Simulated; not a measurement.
# CsReAs4: from a guess to a relaxed structure, part 4 of 4

Aim: relax a trial structure of CsReAs4 and see where it ends.

DFT PBE, scalar-relativistic, plane waves, PAW. The steps go on from the part before.

## (6) Final relaxation

The end of the coarse run is made exact in the group found at a tolerance of 0.06 Å and reduced to its primitive cell.

Input file input.yaml:

```yaml
crystal:
  lattice:
    - [7.1157992619, 0.0, 0.0]
    - [-3.557899631, 6.162462929, 0.0]
    - [0.0, 0.0, 3.3530588673]
  atoms:
    - { symbol: Cs, position: [0.6666666667, 0.3333333333, 0.0] }
    - { symbol: Re, position: [0.0, 0.0, 0.0] }
    - { symbol: As, position: [0.3333333333, 0.6666666667, 0.0] }
    - { symbol: As, position: [0.6873143487, 0.8436571743, 0.5] }
    - { symbol: As, position: [0.1563428257, 0.8436571743, 0.5] }
    - { symbol: As, position: [0.1563428257, 0.3126856513, 0.5] }
basis:
  ecutwfc: 420
kpoints:
  mp_grid: { grid: [6, 6, 12] }
hamiltonian:
  xc: pbe
scf:
  occupations: { method: gaussian, width: 0.1 }
output:
  forces: true
  stress: true
  eigenvalues: true
relax:
  adjacent_minimum: "off"
  f_tol: 0.01
  max_steps: 80
  cell: { stress_tol: 0.05 }
```

Run with:

```sh
> dft run input.yaml --threads 1 --pin off --max-ram 2560MiB --backend cpu --events-out ev --progress --plain --runs-dir out
```

Standard output:

```text
Warning: RAYON_NUM_THREADS=1 ignored (pool sized by the plan → 1); use --threads N
Engine: dft, aarch64-unknown-linux-gnu
Pseudopotentials: kind: paw
Pseudopotential: Cs, paw, valence charge 9, recommended cutoff 420 eV (normal), Cs.paw
Pseudopotential: Re, paw, valence charge 15, recommended cutoff 420 eV (normal), Re.paw
Pseudopotential: As, paw, valence charge 15, recommended cutoff 420 eV (normal), As.paw
Functional definition: PBE
  parameter kappa = 0.804
  parameter beta = 0.06672455060314922
  exchange = pbe_x(kappa = kappa, mu = beta*pi^2/3)
  correlation = pbe_c(beta = beta)
Crystal: 6 atoms, lattice volume = 147.034 Å³
Basis set: ecut = 420 eV, 2873 PW (Γ), exchange–correlation on 96×96×48 points (8 copies of the dense FFT grid, shifted against one another)
Bands: 51, of which v1, the nominal top of the filled ones, is band 42 counted from 1 (41 counted from 0)
Symmetry: 12 space group operations
Space group: P-6m2 (ITA 187), of the structure as read, at distance tolerance 5.3e-5 Å
k-points: 49 of 432 (time reversal used)
Non-local potential: Cs, projectors of the file, l = 0: 3, l = 1: 2, l = 2: 2, l = 3: 2
Non-local potential: Re, projectors of the file, l = 0: 3, l = 1: 2, l = 2: 2, l = 3: 1
Non-local potential: As, projectors of the file, l = 0: 2, l = 1: 2, l = 2: 3, l = 3: 1
PAW form: soft (Blöchl's): semilocal exchange-correlation on the pseudo side does not see the compensation charge
PAW one-centre angular grid: Cs, 194 points (default); XC on 64 Gauss nodes
PAW one-centre angular grid: Re, 590 points (default); XC on 64 Gauss nodes
PAW one-centre angular grid: As, 590 points (default); XC on 64 Gauss nodes
Initial density: superposition of atomic densities (neutral atoms: chi_scale 0, normalization atom), corrected by the library's trained network
Initial wavefunctions: pseudopotential atomic-orbital guess
Functional: x = pbe(κ = 0.804, μ = 0.2195149727645171), c = pbe(β = 0.06672455060314922)
SCF iter   1: F=—  HF=-35962.236301 eV  |F-HF|=—  |Δ(HF+E_count)|=         —  Δρ=6.04e-3  dr2=9.81e-2  ethr=1.77e-3  ⟨swp⟩=6.5  Hψ=8898  notcnv=0  defer=2
preconditioner: auto → Kerker (q_TF=auto, 2.485 Å⁻¹)  [metal: Δε(μ)=0.002 eV  Ē_g=8.481 eV  σ=0.100 eV  W_gap=0.01  n_scr=32 (ndim 8)  ℏωp=17.9 eV  f_vac=0.000  D(μ)=4.23/eV (n_scr^D=32)]
SCF iter   2: F=—  HF=-35962.228964 eV  |F-HF|=—  |Δ(HF+E_count)|=   7.34e-3  Δρ=3.53e-3  dr2=3.79e-2  ethr=1.17e-4  ⟨swp⟩=1.0  Hψ=2891  notcnv=0  defer=2
SCF iter   3: F=—  HF=-35962.223406 eV  |F-HF|=—  |Δ(HF+E_count)|=   5.56e-3  Δρ=6.40e-4  dr2=1.94e-3  ethr=4.51e-5  ⟨swp⟩=2.0  Hψ=2646  notcnv=0  defer=2
SCF iter   4: F=—  HF=-35962.223152 eV  |F-HF|=—  |Δ(HF+E_count)|=   2.54e-4  Δρ=2.63e-4  dr2=3.72e-4  ethr=2.31e-6  ⟨swp⟩=2.0  Hψ=3114  notcnv=0  defer=2
SCF iter   5: F=—  HF=-35962.223101 eV  |F-HF|=—  |Δ(HF+E_count)|=   5.13e-5  Δρ=1.22e-4  dr2=1.16e-4  ethr=4.43e-7  ⟨swp⟩=2.1  Hψ=4193  notcnv=0  defer=2
SCF iter   6: F=—  HF=-35962.223068 eV  |F-HF|=—  |Δ(HF+E_count)|=   3.31e-5  Δρ=8.29e-5  dr2=4.89e-5  ethr=1.38e-7  ⟨swp⟩=2.0  Hψ=4116  notcnv=0  defer=2
SCF iter   7: F=—  HF=-35962.223052 eV  |F-HF|=—  |Δ(HF+E_count)|=   1.57e-5  Δρ=3.80e-5  dr2=8.44e-6  ethr=5.82e-8  ⟨swp⟩=2.0  Hψ=4225  notcnv=0  defer=8
SCF iter   8: F=—  HF=-35962.223050 eV  |F-HF|=—  |Δ(HF+E_count)|=   2.00e-6  Δρ=1.32e-5  dr2=3.67e-7  ethr=1.01e-8  ⟨swp⟩=2.0  Hψ=3229  notcnv=0  defer=8
SCF iter   9: F=-35962.223050 eV  HF=-35962.223050 eV  |F-HF|=2.35e-8  |Δ(HF+E_count)|=   2.32e-7  Δρ=3.06e-6  dr2=1.92e-8  ethr=1.19e-10  ⟨swp⟩=9.1  Hψ=10481  notcnv=0
SCF 1 converged in 9 iterations: F = -35962.223050 eV  dr2 = 1.92e-8
relax step   1: F+E_penalty+E_count = -35962.22305004 eV  Δ(F+E_penalty+E_count) = +0.000e0 eV  max|allowed force component| = 4.230e-2 eV/Å  Δτ_max = 0.0000 Å  P = -0.399 GPa  Ω = 147.034 Å³  (9 SCF iters, dr2 threshold 1.00e-7 eV, accepted)
Crystal: 6 atoms, lattice volume = 146.166 Å³
Initial density: handed on by an earlier stage of this run
Initial wavefunctions: those handed on with the density
iter 1 solved again at ethr=1.41e-5 eV; its pass at ethr=3.10e-3 eV (dr2=1.18e-2 eV) is discarded
SCF iter   1: F=—  HF=-35962.239025 eV  |F-HF|=—  |Δ(HF+E_count)|=         —  Δρ=1.91e-3  dr2=1.23e-2  ethr=1.41e-5  ⟨swp⟩=2.0  Hψ=11842  notcnv=0
preconditioner: auto → Kerker (q_TF=auto, 2.488 Å⁻¹)  [metal: Δε(μ)=0.016 eV  Ē_g=8.556 eV  σ=0.100 eV  W_gap=0.09  n_scr=32 (ndim 8)  ℏωp=17.9 eV  f_vac=0.000  D(μ)=3.71/eV (n_scr^D=20)]
SCF iter   2: F=—  HF=-35962.237806 eV  |F-HF|=—  |Δ(HF+E_count)|=   1.22e-3  Δρ=1.18e-3  dr2=5.35e-3  ethr=1.41e-5  ⟨swp⟩=1.0  Hψ=2499  notcnv=0
SCF iter   3: F=—  HF=-35962.236886 eV  |F-HF|=—  |Δ(HF+E_count)|=   9.19e-4  Δρ=2.04e-4  dr2=1.44e-4  ethr=6.37e-6  ⟨swp⟩=2.0  Hψ=2916  notcnv=0
SCF iter   4: F=—  HF=-35962.236866 eV  |F-HF|=—  |Δ(HF+E_count)|=   2.03e-5  Δρ=9.23e-5  dr2=5.33e-5  ethr=1.72e-7  ⟨swp⟩=2.0  Hψ=3809  notcnv=0
SCF iter   5: F=—  HF=-35962.236849 eV  |F-HF|=—  |Δ(HF+E_count)|=   1.76e-5  Δρ=5.44e-5  dr2=2.00e-5  ethr=6.35e-8  ⟨swp⟩=2.0  Hψ=4031  notcnv=0
SCF iter   6: F=—  HF=-35962.236844 eV  |F-HF|=—  |Δ(HF+E_count)|=   4.88e-6  Δρ=2.25e-5  dr2=3.63e-6  ethr=2.38e-8  ⟨swp⟩=2.0  Hψ=3316  notcnv=0
SCF iter   7: F=-35962.236843 eV  HF=-35962.236843 eV  |F-HF|=2.03e-7  |Δ(HF+E_count)|=   9.77e-7  Δρ=9.07e-6  dr2=3.68e-7  ethr=7.14e-10  ⟨swp⟩=4.3  Hψ=10400  notcnv=0
SCF 2 converged in 7 iterations: F = -35962.236843 eV  dr2 = 3.68e-7
relax step   2: F+E_penalty+E_count = -35962.23684253 eV  Δ(F+E_penalty+E_count) = -1.379e-2 eV  max|allowed force component| = 9.914e-2 eV/Å  Δτ_max = 0.0010 Å  P = +0.577 GPa  Ω = 146.166 Å³  energy of the carried Pulay correction = +1.497e-4 eV  (7 SCF iters, dr2 threshold 6.00e-7 eV, accepted)
Crystal: 6 atoms, lattice volume = 147.129 Å³
iter 1 solved again at ethr=2.67e-6 eV; its pass at ethr=3.10e-3 eV (dr2=2.24e-3 eV) is discarded
SCF iter   1: F=—  HF=-35962.241733 eV  |F-HF|=—  |Δ(HF+E_count)|=         —  Δρ=6.56e-4  dr2=2.30e-3  ethr=2.67e-6  ⟨swp⟩=2.0  Hψ=10566  notcnv=0
preconditioner: auto → Kerker (q_TF=auto, 2.485 Å⁻¹)  [metal: Δε(μ)=0.014 eV  Ē_g=8.525 eV  σ=0.100 eV  W_gap=0.08  n_scr=32 (ndim 8)  ℏωp=17.9 eV  f_vac=0.000  D(μ)=3.71/eV (n_scr^D=20)]
SCF iter   2: F=—  HF=-35962.241538 eV  |F-HF|=—  |Δ(HF+E_count)|=   1.95e-4  Δρ=4.04e-4  dr2=1.00e-3  ethr=2.67e-6  ⟨swp⟩=1.0  Hψ=2499  notcnv=0
SCF iter   3: F=—  HF=-35962.241377 eV  |F-HF|=—  |Δ(HF+E_count)|=   1.61e-4  Δρ=8.87e-5  dr2=4.66e-5  ethr=1.19e-6  ⟨swp⟩=2.0  Hψ=2894  notcnv=0
SCF iter   4: F=—  HF=-35962.241360 eV  |F-HF|=—  |Δ(HF+E_count)|=   1.67e-5  Δρ=4.24e-5  dr2=1.42e-5  ethr=5.55e-8  ⟨swp⟩=2.0  Hψ=4201  notcnv=0
SCF iter   5: F=—  HF=-35962.241355 eV  |F-HF|=—  |Δ(HF+E_count)|=   5.64e-6  Δρ=2.72e-5  dr2=5.16e-6  ethr=1.69e-8  ⟨swp⟩=2.0  Hψ=4279  notcnv=0
SCF iter   6: F=-35962.241353 eV  HF=-35962.241353 eV  |F-HF|=3.60e-7  |Δ(HF+E_count)|=   1.65e-6  Δρ=1.03e-5  dr2=5.25e-7  ethr=7.14e-10  ⟨swp⟩=4.3  Hψ=10393  notcnv=0
the search or the solves at the SCF's close seem to have found levels that the self-consistency loop had missed (the run counts 1). By its estimate they hold under 1e-12 electrons; where the run keeps them, the occupations were computed again with them
SCF 3 converged in 6 iterations: F = -35962.241353 eV  dr2 = 5.25e-7
relax step   3: F+E_penalty+E_count = -35962.24135278 eV  Δ(F+E_penalty+E_count) = -4.510e-3 eV  max|allowed force component| = 2.988e-2 eV/Å  Δτ_max = 0.0075 Å  P = +0.160 GPa  Ω = 147.129 Å³  energy of the carried Pulay correction = -1.623e-5 eV  (6 SCF iters, dr2 threshold 6.00e-7 eV, accepted)
[... 11 lines left out ...]
relax step   4: F+E_penalty+E_count = -35962.24205305 eV  Δ(F+E_penalty+E_count) = -7.003e-4 eV  max|allowed force component| = 1.758e-2 eV/Å  Δτ_max = 0.0042 Å  P = +0.018 GPa  Ω = 147.731 Å³  energy of the carried Pulay correction = -1.194e-4 eV  (6 SCF iters, dr2 threshold 9.28e-8 eV, accepted)
[... 11 lines left out ...]
relax step   5: F+E_penalty+E_count = -35962.24224557 eV  Δ(F+E_penalty+E_count) = -1.925e-4 eV  max|allowed force component| = 2.639e-2 eV/Å  Δτ_max = 0.0056 Å  P = +0.097 GPa  Ω = 147.997 Å³  energy of the carried Pulay correction = -1.649e-4 eV  (7 SCF iters, dr2 threshold 1.93e-8 eV, accepted)
[... 11 lines left out ...]
relax step   6: F+E_penalty+E_count = -35962.24232959 eV  Δ(F+E_penalty+E_count) = -8.402e-5 eV  max|allowed force component| = 5.482e-3 eV/Å  Δτ_max = 0.0003 Å  P = -0.025 GPa  Ω = 148.337 Å³  energy of the carried Pulay correction = -2.228e-4 eV  (6 SCF iters, dr2 threshold 4.35e-8 eV, accepted)
Basis set: ecut = 420 eV, 2915 PW (Γ), exchange–correlation on 100×100×48 points (8 copies of the dense FFT grid, shifted against one another)
Initial wavefunctions: pseudopotential atomic-orbital guess (no wavefunctions were taken with the density)
iter 1 solved again at ethr=2.05e-7 eV; its pass at ethr=3.10e-3 eV (dr2=1.72e-4 eV) is discarded
SCF iter   1: F=—  HF=-35962.242595 eV  |F-HF|=—  |Δ(HF+E_count)|=         —  Δρ=3.77e-5  dr2=2.24e-7  ethr=2.05e-7  ⟨swp⟩=3.0  Hψ=14492  notcnv=0
preconditioner: auto → Kerker (q_TF=auto, 2.482 Å⁻¹)  [metal: Δε(μ)=0.018 eV  Ē_g=8.503 eV  σ=0.100 eV  W_gap=0.10  n_scr=32 (ndim 8)  ℏωp=17.8 eV  f_vac=0.000  D(μ)=3.47/eV (n_scr^D=20)]
SCF iter   2: F=—  HF=-35962.242597 eV  |F-HF|=—  |Δ(HF+E_count)|=   2.24e-6  Δρ=1.94e-5  dr2=6.73e-8  ethr=2.67e-10  ⟨swp⟩=2.0  Hψ=4561  notcnv=0
SCF iter   3: F=—  HF=-35962.242599 eV  |F-HF|=—  |Δ(HF+E_count)|=   1.97e-6  Δρ=2.98e-6  dr2=7.52e-9  ethr=8.01e-11  ⟨swp⟩=2.0  Hψ=4556  notcnv=0
SCF iter   4: F=—  HF=-35962.242599 eV  |F-HF|=—  |Δ(HF+E_count)|=   3.06e-8  Δρ=7.94e-7  dr2=3.64e-9  ethr=8.95e-12  ⟨swp⟩=2.0  Hψ=3234  notcnv=0
SCF iter   5: F=—  HF=-35962.242599 eV  |F-HF|=—  |Δ(HF+E_count)|=  2.04e-10  Δρ=3.67e-7  dr2=1.09e-9  ethr=4.33e-12  ⟨swp⟩=2.0  Hψ=3079  notcnv=0
SCF iter   6: F=—  HF=-35962.242599 eV  |F-HF|=—  |Δ(HF+E_count)|=  3.27e-10  Δρ=1.27e-7  dr2=9.28e-11  ethr=1.29e-12  ⟨swp⟩=2.0  Hψ=3320  notcnv=0
SCF iter   7: F=-35962.242599 eV  HF=-35962.242599 eV  |F-HF|=0.00e0  |Δ(HF+E_count)|=  2.91e-11  Δρ=4.55e-8  dr2=8.76e-12  ethr=1.00e-12  ⟨swp⟩=4.1  Hψ=7718  notcnv=0
SCF 7 converged in 7 iterations: F = -35962.242599 eV  dr2 = 8.76e-12
relax step   7: F+E_penalty+E_count = -35962.24259932 eV  Δ(F+E_penalty+E_count) = -2.697e-4 eV  max|allowed force component| = 5.499e-3 eV/Å  Δτ_max = 0.0000 Å  P = -0.024 GPa  Ω = 148.337 Å³  stress off target by 2.92e-2 GPa  SCF on the basis re-selected at this cell (its energy is not comparable with the rows above)  (7 SCF iters)
basis re-selected at this cell: Δ(F+E_penalty+E_count) = -2.697e-4 eV, ΔP = +0.001 GPa vs the last step (what re-selecting the basis moved, of the pressure what is left beyond the Pulay correction that the steps carried, after the strain that the cell walked since its last selection, with what the two solves' SCF thresholds leave and, on support functions, any second-order correction that the steps lacked; it is no measure of the basis error at this ecutwfc). The dense FFT grid was sized anew with the basis: this SCF ran on 50×50×24 points, the steps before it on 48×48×24, so part of this shift can come from that change (see relax.cell in the input reference). This SCF's stress stands 2.92e-2 GPa from its target on what of the cell is left free (relax.cell.stress_tol is 5.00e-2 GPa) and its largest allowed force component is 5.50e-3 eV/Å (relax.f_tol is 1.00e-2 eV/Å): within both
SCF converged after 7 iterations
Free energy (F): -35962.242599 eV
Harris-Foulkes:  -35962.242599 eV  (|F-HF|=0.00e0)
Internal energy: -35962.225243 eV  (E = F + TS)
E sigma→0 (E₀):  -35962.233921 eV
Entropy (-TS):   -0.017356 eV (-2.893 meV/atom)
Fermi energy:    10.483328 eV
--- Per-component energies (eV) ---
  E_band       = -1203.416976
  E_kinetic    = 1092.382213
  E_local      = -10491.344104  (includes V_loc(G=0)·N_el)
  E_nonlocal   = -2600.304099
  E_hartree    = 5388.259488
  E_xc         = -893.587287
  E_vxc        = -745.671126  (∫ρ·V_xc dr)
  E_paw        = -21066.175690  (= ΣΔE_a)
  E_vpaw       = 765.001327  (= ΣTr[D̂ρ^β])
  E_aug_tail   = -0.000050  (compensation charges beyond the density's cutoff)
  E_ewald      = -7391.455713
  E_smearing   = -0.017356  (= −TS)
  E_closure    = -0.000000  (closes the sum)
  Σ components = -35962.242599   (vs F -35962.242599, Δ=0.00e0)
--- Forces (eV/Å), atoms counted from 1 ---
  atom   1  Cs    -0.00000000    -0.00000000     0.00000000
  atom   2  Re    -0.00000000     0.00000000    -0.00000000
  atom   3  As     0.00000000     0.00000000    -0.00000000
  atom   4  As     0.00476250     0.00274963    -0.00000000
  atom   5  As    -0.00476250     0.00274963    -0.00000000
  atom   6  As     0.00000000    -0.00549926     0.00000000
  max |Σ_I F_I| component: 8.01e-17 eV/Å
--- Stress (GPa, compression-positive) ---
       -0.029223      -0.000000      -0.000000
       -0.000000      -0.029223      -0.000000
       -0.000000      -0.000000      -0.012321
  P = ⅓ Tr σ = -0.0236 GPa (-0.236 kbar)
--- Band table (eV; the first three rows and the last of 49) ---
  k-point 0: bands = ["-69.4977", "-31.4243", "-31.4164", "-31.4164", "-25.7282", "-25.7003", "-25.7003", "-25.6389", "-25.6389", "-25.1329", "-25.1329", "-25.1313", "-25.1269", "-25.1269", "-25.1263", "-25.1170", "-25.1120", "-25.1120", "-25.1105", "-25.1105", "-25.1103", "-25.1103", "-25.1095", "-25.1053", "-12.1904", "-3.1581", "-0.5863", "-0.5863", "-0.0576", "0.9274", "0.9274", "2.8963", "6.4688", "6.4934", "6.4934", "7.7716", "7.7716", "8.4764", "8.4764", "9.8337", "10.1131", "10.3571", "11.9369", "11.9369", "13.0160", "13.0939", "13.0939", "13.8017", "13.9825", "14.3991", "14.3991"]
  k-point 1: bands = ["-69.4975", "-31.4322", "-31.4156", "-31.4156", "-25.7273", "-25.7005", "-25.7005", "-25.6389", "-25.6389", "-25.1328", "-25.1328", "-25.1307", "-25.1272", "-25.1261", "-25.1261", "-25.1164", "-25.1120", "-25.1120", "-25.1105", "-25.1105", "-25.1104", "-25.1104", "-25.1098", "-25.1052", "-12.1537", "-3.0669", "-0.5320", "-0.5320", "0.0262", "0.9693", "0.9693", "2.5766", "6.3954", "6.3954", "6.5285", "7.8315", "7.8315", "8.5122", "8.5122", "8.6689", "10.4228", "11.0044", "11.9656", "11.9656", "12.3391", "12.3391", "13.1052", "13.3938", "14.2680", "14.7263", "14.7263"]
  k-point 2: bands = ["-69.4969", "-31.4537", "-31.4137", "-31.4137", "-25.7248", "-25.7011", "-25.7011", "-25.6390", "-25.6390", "-25.1324", "-25.1324", "-25.1311", "-25.1272", "-25.1240", "-25.1240", "-25.1148", "-25.1121", "-25.1121", "-25.1109", "-25.1109", "-25.1104", "-25.1103", "-25.1103", "-25.1052", "-12.0507", "-2.7963", "-0.3768", "-0.3768", "0.2527", "1.0873", "1.0873", "1.8059", "6.1477", "6.1477", "6.4637", "7.5635", "8.0171", "8.0171", "8.5663", "8.5663", "10.6120", "11.0469", "11.0469", "11.5196", "12.0317", "12.1433", "12.1433", "13.9252", "14.8889", "14.8889", "15.3550"]
  k-point 48: bands = ["-69.4943", "-31.5408", "-31.4055", "-31.4055", "-25.7148", "-25.7036", "-25.7036", "-25.6391", "-25.6391", "-25.1381", "-25.1311", "-25.1295", "-25.1192", "-25.1183", "-25.1176", "-25.1135", "-25.1134", "-25.1130", "-25.1107", "-25.1106", "-25.1096", "-25.1092", "-25.1085", "-25.1057", "-11.5773", "-0.6908", "-0.1568", "-0.0805", "0.0622", "0.4383", "1.5919", "1.6908", "4.7346", "4.8404", "5.5859", "7.1800", "7.1910", "7.8117", "9.1257", "9.3105", "9.4354", "9.4412", "10.3370", "10.5671", "10.9830", "11.7346", "12.0945", "13.4276", "13.8724", "14.8440", "14.9811"]
--- Relaxed structure (6 steps of the walk, 6 accepted, 1 SCFs on fresh bases) ---
  F+E_penalty+E_count = -35962.24259932 eV   max|allowed force component| = 5.499e-3 eV/Å   (the final SCF, on the basis selected at the relaxed cell)
  cell:  # Å, volume = 148.3372 Å³
    - [7.219888136440692, 2.9289804004238506e-11, 7.099709964016581e-19]
    - [-3.6099440682457113, 6.252606538624883, -3.549854982033238e-19]
    - [3.3454773770300242e-19, -2.1092854984159372e-34, 3.285930782054458]
  atoms:
    - { symbol: Cs, position: [0.6666666666666665, 0.33333333333333337, 1.2037062152420224e-34] }
    - { symbol: Re, position: [-2.0061124232517996e-17, -1.8549167339069577e-17, -2.8513463741848007e-35] }
    - { symbol: As, position: [0.3333333333333333, 0.6666666666666669, -1.2497054779684717e-34] }
    - { symbol: As, position: [0.6899349558722869, 0.8449674779361432, 0.5000000000000001] }
    - { symbol: As, position: [0.1550325220638566, 0.8449674779361435, 0.5000000000000001] }
    - { symbol: As, position: [0.15503252206385656, 0.31006504412771313, 0.5000000000000001] }
```

It took 4.2 min on 1 thread of Arm Neoverse V2, shared host; peak memory 0.57 GiB.

Step by step:

```csv
step,energy from step 1 (eV/cell),largest force component (eV/Å),pressure (GPa),volume (Å³)
1,0.0000,0.0423,-0.40,147.03
2,-0.0138,0.0991,0.58,146.17
3,-0.0183,0.0299,0.16,147.13
4,-0.0190,0.0176,0.02,147.73
5,-0.0192,0.0264,0.10,148.00
6,-0.0193,0.0055,-0.02,148.34
7,-0.0195,0.0055,-0.02,148.34
```

Step 1 is the start. Step 7 repeats the geometry before it on a plane-wave basis chosen anew for that cell, so its energy need not be comparable with the rows above.

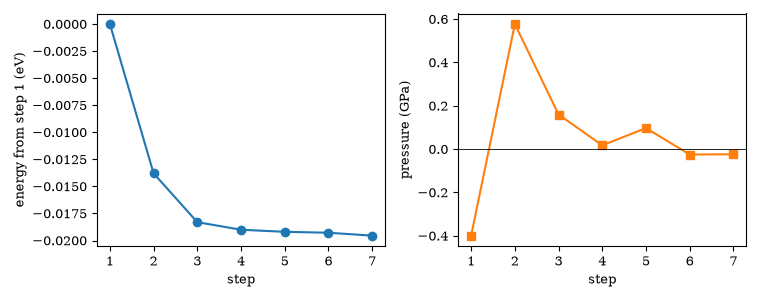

Energy and pressure along the relaxation.

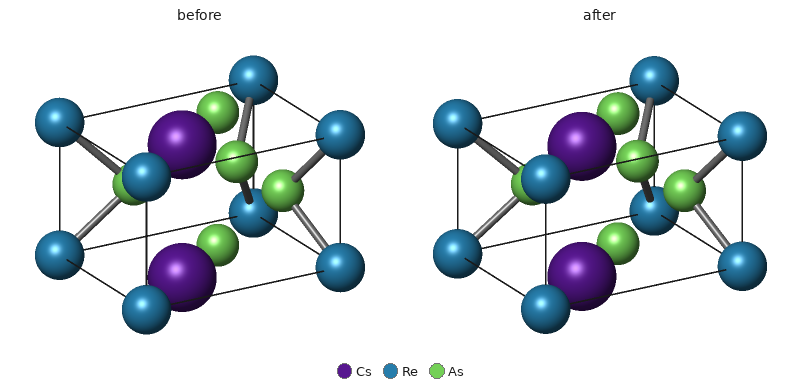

Before and after, at one scale.

|  | before | after | change |
| --- | --- | --- | --- |
| a (Å) | 7.116 | 7.220 | +1.5 % |
| b (Å) | 7.116 | 7.220 | +1.5 % |
| c (Å) | 3.353 | 3.286 | -2.0 % |
| volume (Å³/atom) | 24.51 | 24.72 | +0.9 % |
| shortest distance (Å) | 2.554 | 2.541 | -0.5 % |
| space group (0.01 Å) | P-6m2 | P-6m2 | same |

The run keeps the 12 symmetry operations of the start, so it could not have lowered the symmetry.

## (7) Outcome

What follows sums up all 4 parts. Changes of volume or cell count from the first structure of part 1.

| quantity | value |
| --- | --- |
| symmetry at the end (tolerance 0.05 Å) | space group P-6m2 (No. 187) |
| conventional cell | a = 7.220 Å, b = 7.220 Å, c = 3.286 Å, α = 90.00°, β = 90.00°, γ = 120.00° |
| volume | 24.72 Å³/atom |
| energy over the elements | +0.19 eV/atom |
| gap on the mesh | none (metal) |

**Reading.** The space group P-6m2 (No. 187) is kept, and the volume per atom shrinks by 14.3 % from the first guess. The formation energy is positive, so the separate elements lie lower. No finished test with a distortion of lower symmetry is shown, so the end may be a saddle point. The runs treat Re without spin-orbit coupling. Other magnetic orders were not searched.
